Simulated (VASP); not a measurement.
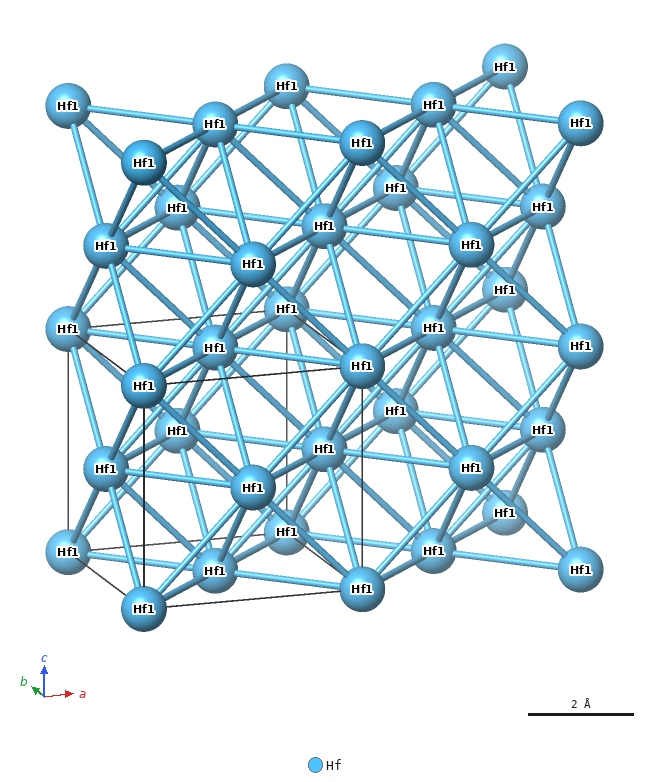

Figure 1. The structure as given in the input (ball-and-stick view of the cell 4 times as large as that of the calculation, set on its symmetry axes, repeated 2 × 1 × 2, seen slightly off an axis; atoms are numbered from 1 in the order of the input).

## Run report: Hf, geometry relaxation (part 1 of 2)

The run: geometry relaxation of Hf (1 atom in the cell). Method and program: Kohn-Sham DFT of a periodic cell, LDA, VASP PAW LDA potentials, recommended, no spin polarisation (VASP 6.6.1).

The structure derives from an entry of the Crystallography Open Database. It belongs to a series of runs on one base structure; here: pressure_gpa = 30.

**OSZICAR**
```
N       E                     dE             d eps       ncg     rms          rms(c)
DAV:   1     0.676983705282E+01    0.67698E+01   -0.65199E+03   862   0.116E+03
DAV:   2    -0.107311954969E+02   -0.17501E+02   -0.17075E+02  1357   0.137E+02
DAV:   3    -0.109726139268E+02   -0.24142E+00   -0.23262E+00   938   0.118E+01
DAV:   4    -0.109739511987E+02   -0.13373E-02   -0.13368E-02  1115   0.891E-01
DAV:   5    -0.109739593611E+02   -0.81625E-05   -0.81628E-05  1050   0.461E-02    0.460E+01
RMM:   6    -0.107094788220E+02    0.26448E+00   -0.20739E-01   846   0.351E+00    0.270E+01
RMM:   7    -0.106224178628E+02    0.87061E-01   -0.41805E-01   861   0.499E+00    0.159E+00
RMM:   8    -0.106189103955E+02    0.35075E-02   -0.33341E-02   857   0.165E+00    0.868E-01
RMM:   9    -0.106192345761E+02   -0.32418E-03   -0.44429E-03   918   0.607E-01    0.230E-01
RMM:  10    -0.106194223818E+02   -0.18781E-03   -0.10004E-03   927   0.274E-01    0.625E-01
RMM:  11    -0.106192780787E+02    0.14430E-03   -0.20139E-04   874   0.118E-01    0.156E-01
RMM:  12    -0.106192662810E+02    0.11798E-04   -0.49126E-05   868   0.604E-02    0.697E-02
RMM:  13    -0.106192669022E+02   -0.62125E-06   -0.59636E-06   904   0.227E-02    0.814E-02
RMM:  14    -0.106192656831E+02    0.12192E-05   -0.48157E-06   850   0.208E-02    0.494E-02
RMM:  15    -0.106192657764E+02   -0.93347E-07   -0.15470E-06   856   0.128E-02    0.305E-02
RMM:  16    -0.106192657797E+02   -0.32660E-08   -0.16862E-07   577   0.421E-03
   1 F= -.65219485E+01 E0= -.65164931E+01  d E =-.652195E+01
       N       E                     dE             d eps       ncg     rms          rms(c)
DAV:   1    -0.344846326502E+02   -0.23865E+02   -0.79168E+02   847   0.306E+02    0.947E+01
RMM:   2    -0.118210399456E+02    0.22664E+02   -0.17311E+01   846   0.453E+01    0.322E+01
RMM:   3    -0.446399218877E+01    0.73570E+01   -0.12484E+01   846   0.360E+01    0.130E+01
RMM:   4    -0.437067890341E+01    0.93313E-01   -0.93577E-01   847   0.106E+01    0.411E+00
RMM:   5    -0.437682952089E+01   -0.61506E-02   -0.11831E-01   860   0.283E+00    0.147E+00
RMM:   6    -0.437950113602E+01   -0.26716E-02   -0.14117E-02   851   0.912E-01    0.469E-01
RMM:   7    -0.437981791387E+01   -0.31678E-03   -0.25317E-03   857   0.350E-01    0.221E-01
RMM:   8    -0.437992246038E+01   -0.10455E-03   -0.61152E-04   849   0.146E-01    0.680E-02
RMM:   9    -0.437992820158E+01   -0.57412E-05   -0.15244E-04   851   0.733E-02    0.347E-02
RMM:  10    -0.437993199247E+01   -0.37909E-05   -0.35600E-05   844   0.283E-02    0.157E-02
RMM:  11    -0.437993272644E+01   -0.73396E-06   -0.68982E-06   661   0.119E-02    0.141E-02
RMM:  12    -0.437993283982E+01   -0.11338E-06   -0.17765E-06   627   0.620E-03    0.627E-03
RMM:  13    -0.437993289173E+01   -0.51910E-07   -0.46126E-07   577   0.272E-03
   2 F= -.25482780E+01 E0= -.25463030E+01  d E =0.397367E+01
       N       E                     dE             d eps       ncg     rms          rms(c)
DAV:   1    -0.245502696668E+02   -0.20170E+02   -0.41201E+02   870   0.190E+02    0.188E+02
RMM:   2    -0.128810516989E+02    0.11669E+02   -0.19772E+01   848   0.394E+01    0.727E+01
RMM:   3    -0.112437755404E+02    0.16373E+01   -0.34250E+00   869   0.162E+01    0.519E+01
RMM:   4    -0.104176487493E+02    0.82613E+00   -0.29317E+00   863   0.149E+01    0.128E+01
RMM:   5    -0.104492106344E+02   -0.31562E-01   -0.31780E-01   870   0.569E+00    0.462E+00
RMM:   6    -0.104546264998E+02   -0.54159E-02   -0.46605E-02   897   0.194E+00    0.256E+00
RMM:   7    -0.104566663077E+02   -0.20398E-02   -0.12168E-02   848   0.909E-01    0.654E-01
RMM:   8    -0.104554598885E+02    0.12064E-02   -0.44320E-03   846   0.585E-01    0.275E-01
RMM:   9    -0.104555613500E+02   -0.10146E-03   -0.91960E-04   864   0.262E-01    0.158E-01
RMM:  10    -0.104555532407E+02    0.81094E-05   -0.92992E-05   876   0.811E-02    0.796E-02
RMM:  11    -0.104555466221E+02    0.66185E-05   -0.37859E-05   846   0.469E-02    0.899E-03
RMM:  12    -0.104555472876E+02   -0.66543E-06   -0.67120E-06   890   0.179E-02    0.620E-03
RMM:  13    -0.104555474111E+02   -0.12353E-06   -0.11839E-06   680   0.609E-03    0.294E-03
RMM:  14    -0.104555474298E+02   -0.18662E-07   -0.26424E-07   581   0.286E-03
   3 F= -.71076010E+01 E0= -.71012654E+01  d E =-.585652E+00
       N       E                     dE             d eps       ncg     rms          rms(c)
DAV:   1    -0.104162669876E+02    0.39280E-01   -0.62631E-01   893   0.749E+00    0.156E+00
RMM:   2    -0.103981722113E+02    0.18095E-01   -0.20457E-02   846   0.138E+00    0.663E-01
RMM:   3    -0.103924936295E+02    0.56786E-02   -0.16525E-02   854   0.115E+00    0.372E-01
RMM:   4    -0.103925817020E+02   -0.88072E-04   -0.12860E-03   855   0.401E-01    0.756E-02
RMM:   5    -0.103926023630E+02   -0.20661E-04   -0.41282E-04   849   0.200E-01    0.424E-02
RMM:   6    -0.103926041549E+02   -0.17919E-05   -0.55332E-05   857   0.763E-02    0.217E-02
RMM:   7    -0.103926061260E+02   -0.19710E-05   -0.13083E-05   854   0.293E-02    0.140E-02
RMM:   8    -0.103926057379E+02    0.38807E-06   -0.59758E-06   846   0.230E-02    0.945E-03
RMM:   9    -0.103926067629E+02   -0.10249E-05   -0.26124E-06   848   0.157E-02    0.262E-02
RMM:  10    -0.103926056242E+02    0.11387E-05   -0.24438E-06   846   0.133E-02    0.290E-03
RMM:  11    -0.103926056363E+02   -0.12053E-07   -0.26857E-07   681   0.535E-03
   4 F= -.71210901E+01 E0= -.71151000E+01  d E =-.599142E+00
       N       E                     dE             d eps       ncg     rms          rms(c)
DAV:   1    -0.103567035160E+02    0.35902E-01   -0.25088E-01   862   0.479E+00    0.102E+00
RMM:   2    -0.103493569583E+02    0.73466E-02   -0.83090E-03   846   0.907E-01    0.445E-01
RMM:   3    -0.103470295762E+02    0.23274E-02   -0.65874E-03   854   0.733E-01    0.249E-01
RMM:   4    -0.103470637678E+02   -0.34192E-04   -0.51486E-04   853   0.255E-01    0.528E-02
RMM:   5    -0.103470720449E+02   -0.82771E-05   -0.15733E-04   848   0.124E-01    0.273E-02
RMM:   6    -0.103470729301E+02   -0.88519E-06   -0.21769E-05   865   0.475E-02    0.181E-02
RMM:   7    -0.103470736715E+02   -0.74144E-06   -0.50734E-06   852   0.187E-02    0.117E-02
RMM:   8    -0.103470733726E+02    0.29889E-06   -0.21246E-06   844   0.138E-02    0.544E-03
RMM:   9    -0.103470735366E+02   -0.16400E-06   -0.61112E-07   825   0.751E-03    0.109E-02
RMM:  10    -0.103470733783E+02    0.15838E-06   -0.30162E-07   729   0.465E-03    0.256E-03
RMM:  11    -0.103470733750E+02    0.32660E-08   -0.38151E-08   496   0.197E-03
   5 F= -.71234818E+01 E0= -.71176448E+01  d E =-.601533E+00
```

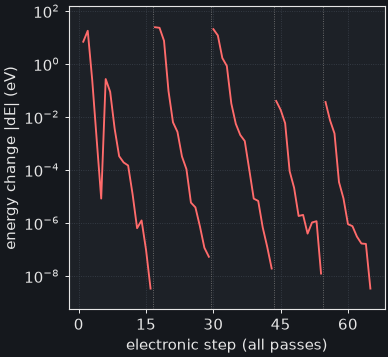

Figure 2. Convergence of the self-consistent field: energy change |dE| against the electronic step. Each stretch between dotted lines is the SCF of one geometry step of a relaxation. The 5 ionic steps take 11 to 16 electronic steps each. The density is held fixed in the first few steps, and dE rises again when its update begins.

**Parts of OUTCAR**
```
SYSTEM = Hf
   EDIFF = 1E-7
   EDIFFG = -0.01
   ENCUT = 600
   GGA = CA
   IBRION = 2
   ISIF = 3
   ISMEAR = -1
   LASPH = .True.
   LREAL = .False.
   NELM = 80
   NSW = 40
   PREC = Accurate
   PSTRESS = 300

 ion  position               nearest neighbor table
   1  0.000  0.000  0.000-

  LATTYP: Found a face centered cubic cell.
 ALAT       =     4.4400000000

  Lattice vectors:

 A1 = (   0.0000000000,   2.2200000000,   2.2200000000)
 A2 = (   2.2200000000,   0.0000000000,   2.2200000000)
 A3 = (   2.2200000000,   2.2200000000,   0.0000000000)

Analysis of symmetry for initial positions (statically):
=====================================================================
 Subroutine PRICEL returns:
 Original cell was already a primitive cell.

 Routine SETGRP: Setting up the symmetry group for a
 face centered cubic supercell.

 Subroutine GETGRP returns: Found 48 space group operations
 (whereof 48 operations were pure point group operations)
 out of a pool of 48 trial point group operations.

The static configuration has the point symmetry O_h .

Analysis of symmetry for dynamics (positions and initial velocities):
=====================================================================
 Subroutine PRICEL returns:
 Original cell was already a primitive cell.

 Routine SETGRP: Setting up the symmetry group for a
 face centered cubic supercell.

 Subroutine GETGRP returns: Found 48 space group operations
 (whereof 48 operations were pure point group operations)
 out of a pool of 48 trial point group operations.

The dynamic configuration has the point symmetry O_h .

 Subroutine INISYM returns: Found 48 space group operations
 (whereof 48 operations are pure point group operations),
 and found     1 'primitive' translations

----------------------------------------------------------------------------------------

                                     Primitive cell

  volume of cell :      21.8821

  direct lattice vectors                    reciprocal lattice vectors
     0.000000000  2.220000000  2.220000000    -0.225225225  0.225225225  0.225225225
     2.220000000  0.000000000  2.220000000     0.225225225 -0.225225225  0.225225225
     2.220000000  2.220000000  0.000000000     0.225225225  0.225225225 -0.225225225

  length of vectors
     3.139554108  3.139554108  3.139554108     0.390101533  0.390101533  0.390101533

  position of ions in fractional coordinates (direct lattice)
     0.000000000  0.000000000  0.000000000

  ion indices of the primitive-cell ions
   primitive index   ion index
                 1           1

----------------------------------------------------------------------------------------

 KPOINTS: k-points

Automatic generation of k-mesh.
 Grid dimensions read from file:
 generate k-points for:   10   10   10

 Generating k-lattice:

  Cartesian coordinates                     Fractional coordinates (reciprocal lattice)
    -0.022522523  0.022522523  0.022522523     0.100000000  0.000000000  0.000000000
     0.022522523 -0.022522523  0.022522523     0.000000000  0.100000000  0.000000000
     0.022522523  0.022522523 -0.022522523     0.000000000  0.000000000  0.100000000

  Length of vectors
     0.039010153  0.039010153  0.039010153

  Shift w.r.t. Gamma in fractional coordinates (k-lattice)
     0.000000000  0.000000000  0.000000000

 Subroutine IBZKPT returns following result:
 ===========================================

 Found     47 irreducible k-points:

 Following reciprocal coordinates:
            Coordinates               Weight
  0.000000  0.000000  0.000000      1.000000
  0.100000  0.000000  0.000000      8.000000
  0.200000  0.000000  0.000000      8.000000
  0.300000  0.000000  0.000000      8.000000
  0.400000  0.000000  0.000000      8.000000
  0.500000  0.000000  0.000000      4.000000
  0.100000  0.100000  0.000000      6.000000
  0.200000  0.100000  0.000000     24.000000
  0.300000  0.100000  0.000000     24.000000
  0.400000  0.100000  0.000000     24.000000
  0.500000  0.100000  0.000000     24.000000
 -0.400000  0.100000  0.000000     24.000000
 -0.300000  0.100000  0.000000     24.000000
 -0.200000  0.100000  0.000000     24.000000
 -0.100000  0.100000  0.000000     12.000000
  0.200000  0.200000  0.000000      6.000000
  0.300000  0.200000  0.000000     24.000000
  0.400000  0.200000  0.000000     24.000000
  0.500000  0.200000  0.000000     24.000000
 -0.400000  0.200000  0.000000     24.000000
 -0.300000  0.200000  0.000000     24.000000
 -0.200000  0.200000  0.000000     12.000000
  0.300000  0.300000  0.000000      6.000000
  0.400000  0.300000  0.000000     24.000000
 [... further k-points ...]
   k-points           NKPTS =     47   k-points in BZ     NKDIM =     47   number of bands    NBANDS=      9
   number of dos      NEDOS =    301   number of ions     NIONS =      1
   total plane-waves  NPLWV =  21952
   dimension x,y,z NGX =    28 NGY =   28 NGZ =   28
   dimension x,y,z NGXF=    56 NGYF=   56 NGZF=   56
   ions per type =               1
   NGX,Y,Z   is equivalent  to a cutoff of  14.83, 14.83, 14.83 a.u.
   NGXF,Y,Z  is equivalent  to a cutoff of  29.65, 29.65, 29.65 a.u.
 SYSTEM =  Hf
   PREC   = accura    normal or accurate (medium, high low for compatibility)
   ISTART =      0    job   : 0-new  1-cont  2-samecut
   ICHARG =      2    charge: 1-file 2-atom 10-const
   ISPIN  =      1    spin polarized calculation?
   LNONCOLLINEAR =      F non collinear calculations
   LSORBIT =      F    spin-orbit coupling
   LASPH  =      T    aspherical Exc in radial PAW
   ENCUT  =  600.0 eV  44.10 Ry    6.64 a.u.   6.27  6.27  6.27*2*pi/ulx,y,z
   NELM   =     80;   NELMIN=  2; NELMDL= -5     # of ELM steps
   EDIFF  = 0.1E-06   stopping-criterion for ELM
   LREAL  =      F    real-space projection
   EDIFFG = -.1E-01   stopping-criterion for IOM
   NSW    =     40    number of steps for IOM
   IBRION =      2    ionic relax: 0-MD 1-quasi-New 2-CG
   NFREE  =      1    steps in history (QN), initial steepest desc. (CG)
   ISIF   =      3    stress and relaxation
   ISYM   =      2    0-nonsym 1-usesym 2-fastsym
   POTIM  = 0.5000    time-step for ionic-motion
   TEBEG  =    0.0;   TEEND  =   0.0 temperature during run
   PSTRESS=  300.0 pullay stress
   NELECT =      10.0000    total number of electrons
   NUPDOWN=      -1.0000    fix difference up-down
   EMIN   =  10.00;   EMAX   =-10.00  energy-range for DOS
   EFERMI =   0.00;   METHOD = LEGACY
   ISMEAR =    -1;   SIGMA  =   0.05  broadening in eV -4-tet -1-fermi 0-gaus
   EFERMI_NEDOS =   21; number of points for ismear=-14 and -15
   IALGO  =     68    algorithm
   IMIX   =      4    mixing-type and parameters
     AMIX     =   0.40;   BMIX     =  1.00
     AMIX_MAG =   1.60;   BMIX_MAG =  1.00
  volume/ion in A,a.u.               =      21.88       147.67
  Fermi-wavevector in a.u.,A,eV,Ry     =   1.260991  2.382927 21.634588  1.590097
  Thomas-Fermi vector in A             =   2.394472
   LORBIT       =      0    0 simple, 1 ext, 2 COOP (PROOUT), +10 PAW based schemes
   GGA     = CA    functional components
   LHFCALC =     F    Hartree Fock is set to
   AEXX    =    0.0000 exact exchange contribution
   IVDW    =     0    specifies the selected vdW correction
   LEPSILON=     F    determine dielectric tensor
   LRPA    =     F    only Hartree local field effects (RPA)
 conjugate gradient relaxation of ions
 non-spin polarized calculation
 RMM-DIIS sequential band-by-band and
  energy-cutoff  :      600.00
  volume of cell :       21.88
 maximum number of plane-waves:       745
 NGX is ok and might be reduce to    28
   NGX = 13   NGY = 13   NGZ = 13

--------------------------------------- Ionic step        1  -------------------------------------------

 number of electron      10.0000000 magnetization

 Free energy of the ion-electron system (eV)
  ---------------------------------------------------
  ext. energy  EPLUGINS =         0.00000000
  ---------------------------------------------------
  free energy    TOTEN  =       -10.61926578 eV

  energy without entropy =      -10.60835492  energy(sigma->0) =      -10.61381035

------------------------ aborting loop because EDIFF is reached ----------------------------------------

  FORCE on cell =-STRESS in cart. coord.  units (eV):
  Direction    XX          YY          ZZ          XY          YZ          ZX
  --------------------------------------------------------------------------------------
  -------------------------------------------------------------------------------------
  Total       -0.7816812     -0.7816812     -0.7816812      0.0000000     -0.0000000     -0.0000000
  in kB      -57.2336366    -57.2336366    -57.2336366      0.0000000     -0.0000000     -0.0000000
  external PRESSURE =    -357.2336366 kB  Pullay stress =     300.0000000 kB

 VOLUME and BASIS-vectors are now :
 -----------------------------------------------------------------------------
  energy-cutoff  :      600.00
  volume of cell :       21.88
      direct lattice vectors                 reciprocal lattice vectors
     0.000000000  2.220000000  2.220000000    -0.225225225  0.225225225  0.225225225
     2.220000000  0.000000000  2.220000000     0.225225225 -0.225225225  0.225225225
     2.220000000  2.220000000  0.000000000     0.225225225  0.225225225 -0.225225225

 POSITION                                       TOTAL-FORCE (eV/Angst)
```

Hardware: one MPI rank of AMD EPYC 7R43 (Zen 3). Command: `mpirun -np 1 vasp_std > vasp.out`.
